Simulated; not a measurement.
# Single-point calculation of Al2Pt

- system: Al2Pt (3 atoms in the cell)
- method: DFT, PBEsol, plane waves, PAW, no spin polarisation

The structure derives from an entry of the Crystallography Open Database. Figures and captions count atoms from 1; the log counts them from 0 in places.

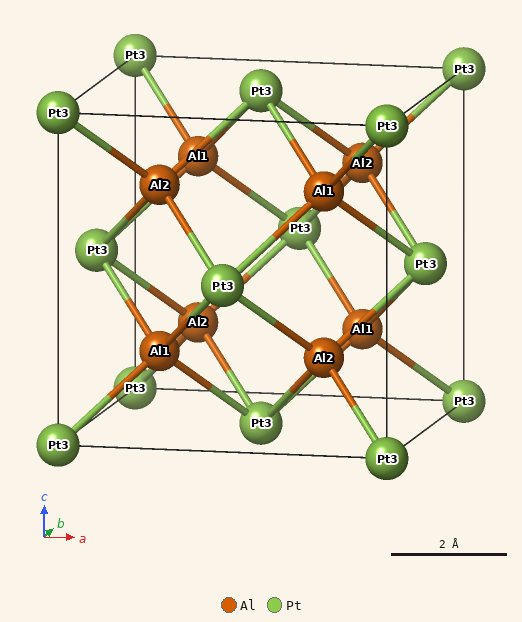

Figure 1. The structure (ball-and-stick view of the cell 4 times as large as that of the calculation, set on its symmetry axes, seen slightly off an axis; atoms are numbered from 1 in the order of the input). An atom can appear more than once, as a periodic image. Near neighbours in the periodic cell (some may lie outside the picture): Al has 4 Pt at 2.56 Å; Pt has 8 Al at 2.56 Å.

### Input file
```yaml
crystal:
  lattice:
    - [0.0, 2.9550006156, 2.9550006156]
    - [2.9550006156, 0.0, 2.9550006156]
    - [2.9550006156, 2.9550006156, 0.0]
  atoms:
    - { symbol: Al, position: [0.25, 0.25, 0.25] }
    - { symbol: Al, position: [0.75, 0.75, 0.75] }
    - { symbol: Pt, position: [0.0, 0.0, 0.0] }
basis:
  ecutwfc: "18.4 Ry"
  ecutrho_ratio: 4
kpoints:
  mp_grid: { grid: [10, 10, 10] }
hamiltonian:
  xc: pbesol
scf:
  occupations: { method: gaussian, width: 0.05 }
  convergence: { dr2_threshold: 1.0e-06 }
  mixing: { algorithm: broyden, beta: 0.9 }
output:
  forces: true
  stress: true
  write_density: true
  write_potential: true
  elf: true
  volumetric_format: npy
```

Command:
```bash
dft run input.yaml --threads 4 --pin off --max-ram 9216MiB --backend cpu --events-out ev --progress --plain --runs-dir out
```

### The program's output
```
Warning: basis.ecutwfc = 250.34475346308957 eV is below the records' recommended 420 eV, and the density's cutoff is lower with it unless basis.ecutrho_ratio is high enough to keep the records' density cutoff: compare with a run at a higher cutoff
Warning: basis.ecutrho_ratio = 4 (ecutrho = 1001.3790138523583 eV) is below the records' recommended 1680 eV
Warning: scf.convergence.dr2_threshold = 1e-6 eV is looser than this run's default, which is 1e-7 eV or tighter. The error in the forces grows as the threshold's square root, so leave the key out unless less accurate forces are enough
Warning: output.stress: scf.convergence.dr2_threshold = 1e-6 eV is looser than the 3e-10 eV advised for a printed stress (1e-10 eV for each atom of the cell: 3). What an SCF threshold leaves in a stress goes as its square root, and in the free energy as the threshold itself, and one threshold admits the most on a small cell: of the crystals measured, under no hybrid functional and no lock of the moments, on runs that ended without the residual-converged pass, on stresses that held no estimate of that error, the worst erred by over 100 MPa in a component at 1e-7 eV an atom and by under 5 at 1e-10. Set scf.convergence.dr2_threshold to 3e-10 eV or tighter. The threshold is an SCF's pass mark: one that does not reach it within its budget of iterations ends unconverged, or closes short of it on a stop that the run arms, and scf.convergence.dr2_threshold's page says what that costs each kind of run
Engine: dft, aarch64-unknown-linux-gnu
Pseudopotentials: kind: paw
Pseudopotential: Al, paw, valence charge 3, recommended cutoff 420 eV (normal), Al.paw
Pseudopotential: Pt, paw, valence charge 18, recommended cutoff 420 eV (normal), Pt.paw
Functional definition: PBEsol
  exchange = pbesol_x
  correlation = pbesol_c
Crystal: 3 atoms, lattice volume = 51.606 Å³
Basis set: ecut = 250.34475346308957 eV, 459 PW (Γ), exchange–correlation on 48×48×48 points (8 copies of the dense FFT grid, shifted against one another)
Bands: 16, of which v1, the nominal top of the filled ones, is band 12 counted from 1 (11 counted from 0)
Symmetry: 48 space group operations
Space group: Fm-3m (ITA 225), of the structure as read, at distance tolerance 3.7e-5 Å
k-points: 47 of 1000
Non-local potential: Al, projectors of the file, l = 0: 2, l = 1: 2, l = 2: 1
Non-local potential: Pt, projectors of the file, l = 0: 3, l = 1: 2, l = 2: 2, l = 3: 1
PAW form: soft (Blöchl's): semilocal exchange-correlation on the pseudo side does not see the compensation charge
PAW frozen core: Al, regenerated for the run's functional, and the local potential with it (the file was generated under x = pbe(κ = 0.804, μ = 0.2195149727645171), c = pbe(β = 0.06672455060314922))
PAW frozen core: Pt, regenerated for the run's functional, and the local potential with it (the file was generated under x = pbe(κ = 0.804, μ = 0.2195149727645171), c = pbe(β = 0.06672455060314922))
PAW one-centre angular grid: Al, 110 points (default); XC on 64 Gauss nodes
PAW one-centre angular grid: Pt, 590 points (default); XC on 64 Gauss nodes
Initial density: superposition of atomic densities (neutral atoms: chi_scale 0, normalization atom), corrected by the library's trained network
Initial wavefunctions: pseudopotential atomic-orbital guess
Functional: x = pbesol(κ = 0.804, μ = 0.12345679012345678), c = pbesol(β = 0.046)
SCF iter   1: F=—  HF=-13433.752739 eV  |F-HF|=—  |Δ(HF+E_count)|=         —  Δρ=2.47e-2  dr2=1.52e-1  ethr=1.77e-3  ⟨swp⟩=5.6  Hψ=3794  notcnv=0
preconditioner: auto → none  [insulator: Δε(μ)=0.098 eV  Ē_g=8.297 eV  σ=0.050 eV  W_gap=0.61  n_scr=14 (ndim 8)  ℏωp=20.7 eV  f_vac=0.001  D(μ)=1.34/eV (n_scr^D=14)  ε∞_Penn≈7.2]
SCF iter   2: F=—  HF=-13433.839245 eV  |F-HF|=—  |Δ(HF+E_count)|=   8.65e-2  Δρ=2.70e-2  dr2=5.59e-1  ethr=6.34e-4  ⟨swp⟩=2.0  Hψ=1857  notcnv=0  defer=23  κ⁻¹=1.0e0(r=1)
SCF iter   3: F=—  HF=-13433.708876 eV  |F-HF|=—  |Δ(HF+E_count)|=   1.30e-1  Δρ=3.08e-3  dr2=1.01e-2  ethr=6.34e-4  ⟨swp⟩=2.4  Hψ=1463  notcnv=0  defer=23  κ⁻¹=1.6e-2(r=2)
SCF iter   4: F=—  HF=-13433.706515 eV  |F-HF|=—  |Δ(HF+E_count)|=   2.36e-3  Δρ=3.33e-4  dr2=7.51e-5  ethr=4.22e-5  ⟨swp⟩=2.0  Hψ=1367  notcnv=0  defer=21  κ⁻¹=3.0e-4(r=3)
SCF iter   5: F=—  HF=-13433.706502 eV  |F-HF|=—  |Δ(HF+E_count)|=   1.23e-5  Δρ=1.59e-5  dr2=6.03e-8  ethr=4.17e-9  ⟨swp⟩=9.4  Hψ=5782  notcnv=0  κ⁻¹=3.8e-7(r=4)
SCF iter   6: F=-13433.706502 eV  HF=-13433.706502 eV  |F-HF|=3.44e-10  |Δ(HF+E_count)|=   5.14e-9  Δρ=8.83e-7  dr2=4.52e-10  ethr=2.51e-10  ⟨swp⟩=4.9  Hψ=3984  notcnv=0
SCF 1 converged in 6 iterations: F = -13433.706502 eV  dr2 = 4.52e-10
  greatest PAW one-centre occupation: 1.001 electrons in one spin orbital (limit 2), on the Pt atom at site 2 (counted from 0), in its partial waves of l = 1
```

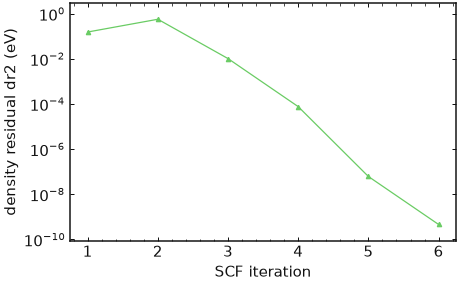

Figure 2. Convergence of the self-consistent field: density residual dr2 against the SCF iteration. The residual comes down, with one marked jump up, by a factor of about 4, at step 2.

```
SCF converged after 6 iterations
Stability not checked: this state was not tested for a lower state beside it, because the mixer in use, unlike msr1, does not test its closes by its own steps (another_mixer; see scf.mixing.algorithm and scf.lower_state_search)
Free energy (F): -13433.706502 eV
Harris-Foulkes:  -13433.706502 eV  (|F-HF|=3.44e-10)
Internal energy: -13433.704827 eV  (E = F + TS)
E sigma→0 (E₀):  -13433.705665 eV
Entropy (-TS):   -0.001676 eV (-0.559 meV/atom)
Fermi energy:    11.291338 eV
--- Per-component energies (eV) ---
  E_band       = -316.549202
  E_kinetic    = 694.667633
  E_local      = -2697.925870  (includes V_loc(G=0)·N_el)
  E_nonlocal   = 211.129793
  E_hartree    = 1068.088432
  E_xc         = -342.753249
  E_vxc        = -365.536145  (∫ρ·V_xc dr)
  E_paw        = -10222.085637  (= ΣΔE_a)
  E_vpaw       = -295.063772  (= ΣTr[D̂ρ^β])
  E_aug_tail   = 0.001061  (compensation charges beyond the density's cutoff)
  E_ewald      = -2145.152251
  E_core_change = 0.325259  (= ΣΔE_core)
  E_smearing   = -0.001676  (= −TS)
  E_closure    = 0.000000  (closes the sum)
  Σ components = -13433.706502   (vs F -13433.706502, Δ=0.00e0)
--- Forces (eV/Å), atoms counted from 1 ---
  atom   1  Al     0.00000000     0.00000000    -0.00000000
  atom   2  Al     0.00000000    -0.00000000     0.00000000
  atom   3  Pt    -0.00000000     0.00000000    -0.00000000
  max |Σ_I F_I| component: 1.39e-17 eV/Å
--- Stress (GPa, compression-positive) ---
       -0.548704      -0.000000       0.000000
        0.000000      -0.548704       0.000000
        0.000000      -0.000000      -0.548704
  P = ⅓ Tr σ = -0.5487 GPa (-5.487 kbar)
--- Band table (eV; the first three rows and the last of 47) ---
  k-point 0: bands = ["-88.1997", "-42.1060", "-42.1060", "-42.1060", "1.0517", "6.2961", "6.2961", "6.2961", "7.6180", "7.6180", "14.2626", "15.1596", "15.1596", "15.1596", "16.7659", "16.7659"]
  k-point 1: bands = ["-88.2028", "-42.1284", "-42.1252", "-42.1252", "1.1901", "6.1932", "6.3086", "6.3086", "7.5612", "7.5612", "13.4579", "14.5289", "14.7615", "14.7615", "17.1669", "17.1669"]
  k-point 2: bands = ["-88.2048", "-42.1416", "-42.1416", "-42.1317", "1.5963", "5.9591", "6.3964", "6.3964", "7.5360", "7.5360", "11.3838", "14.0145", "14.0145", "14.8703", "16.8976", "16.9498"]
  k-point 46: bands = ["-88.2029", "-42.1297", "-42.1213", "-42.1202", "5.2421", "5.3312", "5.6829", "6.5051", "7.5172", "8.0278", "8.2256", "8.8648", "10.3719", "15.8505", "16.5262", "17.2179"]
```

### File rho_z.tsv
```
# z_ang	rho[e/angstrom^3]
# format = dft-planar-average/11
# lattice	0.000000000	2.955000616	2.955000616
# lattice	2.955000616	0.000000000	2.955000616
# lattice	2.955000616	2.955000616	0.000000000
# sites	3
# site	13	1.477500308	1.477500308	1.477500308
# site	13	4.432500923	4.432500923	4.432500923
# site	78	0.000000000	0.000000000	0.000000000
0.000000	1.157142e0
0.174125	1.107779e0
0.348250	9.690587e-1
0.522375	7.714093e-1
0.696500	5.629345e-1
0.870625	3.904151e-1
1.044750	2.763067e-1
1.218876	2.126567e-1
1.393001	1.785179e-1
1.567126	1.600154e-1
1.741251	1.514080e-1
1.915376	1.480810e-1
2.089501	1.471202e-1
2.263626	1.480810e-1
2.437751	1.514080e-1
2.611876	1.600154e-1
2.786001	1.785179e-1
2.960126	2.126567e-1
3.134251	2.763067e-1
3.308377	3.904151e-1
3.482502	5.629345e-1
3.656627	7.714093e-1
3.830752	9.690587e-1
4.004877	1.107779e0
```

### File v_z.tsv
```
# z_ang	v_es[eV]	v_tot[eV]
# format = dft-planar-average/11
# xc	pbesol
# density_cutoff_ev	1001.3790138523583
# datasets	Al=:simpson_from_first_knot:soft:shift=-732380	Pt=:simpson_from_first_knot:soft:shift=-937721
# lattice	0.000000000	2.955000616	2.955000616
# lattice	2.955000616	0.000000000	2.955000616
# lattice	2.955000616	2.955000616	0.000000000
# sites	3
# site	13	1.477500308	1.477500308	1.477500308
# site	13	4.432500923	4.432500923	4.432500923
# site	78	0.000000000	0.000000000	0.000000000
0.000000	-1.929079e0	-1.509941e1
0.174125	-1.672751e0	-1.473573e1
0.348250	-7.932552e-1	-1.361270e1
0.522375	8.043333e-1	-1.167957e1
0.696500	2.927040e0	-9.076902e0
0.870625	5.157131e0	-6.261720e0
1.044750	7.025430e0	-3.775091e0
1.218876	8.225932e0	-1.971835e0
1.393001	8.876092e0	-7.904894e-1
1.567126	9.300200e0	1.078781e-1
1.741251	9.701860e0	8.927896e-1
1.915376	1.010442e1	1.464035e0
2.089501	1.028948e1	1.666493e0
2.263626	1.010442e1	1.464035e0
2.437751	9.701860e0	8.927896e-1
2.611876	9.300200e0	1.078781e-1
2.786001	8.876092e0	-7.904894e-1
2.960126	8.225932e0	-1.971835e0
3.134251	7.025430e0	-3.775091e0
3.308377	5.157131e0	-6.261720e0
3.482502	2.927040e0	-9.076902e0
3.656627	8.043333e-1	-1.167957e1
3.830752	-7.932552e-1	-1.361270e1
4.004877	-1.672751e0	-1.473573e1
```

### Results in brief

- outcome: converged
- space group (tolerance 0.01 Å): Fm-3m (225)
- electrons treated: 24
- free energy: −13433.7065 eV
- Fermi energy: 11.291 eV
- pressure: −0.55 GPa
- largest force (length of the vector): under 0.001 eV/Å
- hardware: 4 threads of Arm Neoverse V1, 24 GiB of memory available, shared host
- wall time: 0.76 s (CPU time 2.3 s)
- peak memory: 0.29 GiB

### Notes

Settings chosen away from the usual ones: scf.convergence.dr2_threshold = 1e-06, scf.mixing.algorithm = "broyden", scf.mixing.beta = 0.9, basis.ecutwfc = "18.4 Ry". These settings are looser than, or depart from, a standard set-up, so the numbers are not reference values for this system. The program warns: the cutoff is below the recommended one; the SCF threshold is loose for the printed forces; the SCF threshold is looser than advised for the printed stress. Spin–orbit coupling is left out, which matters for Pt.
